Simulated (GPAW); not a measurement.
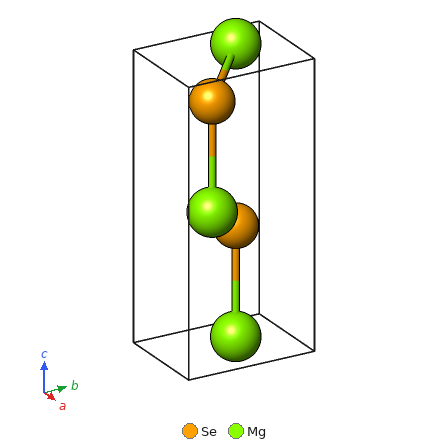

System: MgSe, space group P6_3mc (No. 186). The picture shows the conventional cell.

Input of the run:
```
from ase import Atoms
from ase.eos import EquationOfState
from ase.io import Trajectory
from ase.units import GPa
from gpaw import GPAW, PW

atoms = Atoms(['Se', 'Se', 'Mg', 'Mg'],
              cell=[[4.2214672133, 0.0, 0.0],
                    [-2.1107336067, 3.655897848, 0.0],
                    [0.0, 0.0, 6.81671783]],
              scaled_positions=[[0.3333333333, 0.6666666667, 0.37668776],
                                [0.6666666667, 0.3333333333, 0.87668776],
                                [0.3333333333, 0.6666666667, 0.99831224],
                                [0.6666666667, 0.3333333333, 0.49831224]],
              pbc=True)

traj = Trajectory('eos.traj', 'w')
volumes, energies = [], []
for x in [0.94, 0.96, 0.98, 1.0, 1.02, 1.04, 1.06]:
    a = atoms.copy()
    a.set_cell(atoms.cell * x**(1 / 3), scale_atoms=True)
    calc = GPAW(mode=PW(800),
                xc='LDA',
                kpts={'size': (6, 6, 3), 'gamma': True},
                occupations={'name': 'fermi-dirac', 'width': 0.05},
                nbands=28,
                convergence={'density': 1e-05, 'energy': 1e-05},
                maxiter=150,
                txt=f'eos-{x:.2f}.txt')
    a.calc = calc
    energies.append(a.get_potential_energy(force_consistent=True))
    volumes.append(a.get_volume())
    p = -a.get_stress()[:3].mean() / GPa
    calc.write(f'eos-{x:.2f}.gpw')
    traj.write(a)
    print(f'{x:.2f} {volumes[-1]:10.4f} A^3 {energies[-1]:14.6f} eV {p:9.3f} GPa', flush=True)

v0, e0, B = EquationOfState(volumes, energies, eos='birchmurnaghan').fit()
print(f'V0 = {v0:.4f} A^3, E0 = {e0:.6f} eV, B0 = {B / GPa:.2f} GPa')
```

Launched with:
```bash
OMP_NUM_THREADS=1 python run.py
```

Calculation (GPAW 26.7.0): PAW DFT in plane waves, on a grid or in atomic orbitals, no spin polarisation; energies at scaled volumes of the given cell, shape and fractions fixed, counted from the fit's minimum, third-order Birch-Murnaghan fit. Level: LDA.

k mesh 6×6×3; occupations Fermi–Dirac; smearing width 0.05 eV; potentials GPAW PAW data sets (gpaw data 1.2.1); wave cutoff 800 eV; program settings basis pw.

What does the calculation give for the energy and pressure against volume? The volume takes the values 24.72, 25.25, 25.77, 26.30, 26.83, 27.35, 27.88 Å³/atom.

A third-order Birch–Murnaghan fit gives V0 = 25.33 Å³/atom, B0 = 50.9 GPa and B′ = 4.1. The energy is 2.39 meV/atom at volume 24.72 Å³/atom and 34.66 meV/atom at 27.88 Å³/atom; the lowest computed point is at volume 25.25 Å³/atom (0.04 meV/atom). The pressure falls from 1.29 GPa at volume 24.72 Å³/atom to −4.02 GPa at 27.88 Å³/atom, and changes sign near 25.33 Å³/atom.

| volume (Å³/atom) | energy (meV/atom) | pressure (GPa) |
| --- | --- | --- |
| 24.72 | 2.39 | 1.29 |
| 25.25 | 0.04 | 0.16 |
| 25.77 | 1.22 | −0.86 |
| 26.30 | 5.57 | −1.78 |
| 26.83 | 12.78 | −2.61 |
| 27.35 | 22.56 | −3.35 |
| 27.88 | 34.66 | −4.02 |

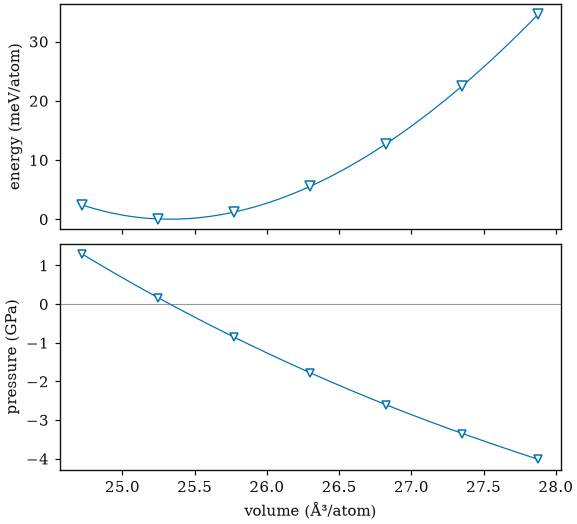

Keep in mind: shape and atomic fractions are frozen while scaling, which makes layered, chain and framework solids too stiff.

Timing: the LDA equation of state behind this (4 atoms in its input) took 5.3 min on one thread of Intel Xeon at 2.7 GHz. The host was shared with other jobs.
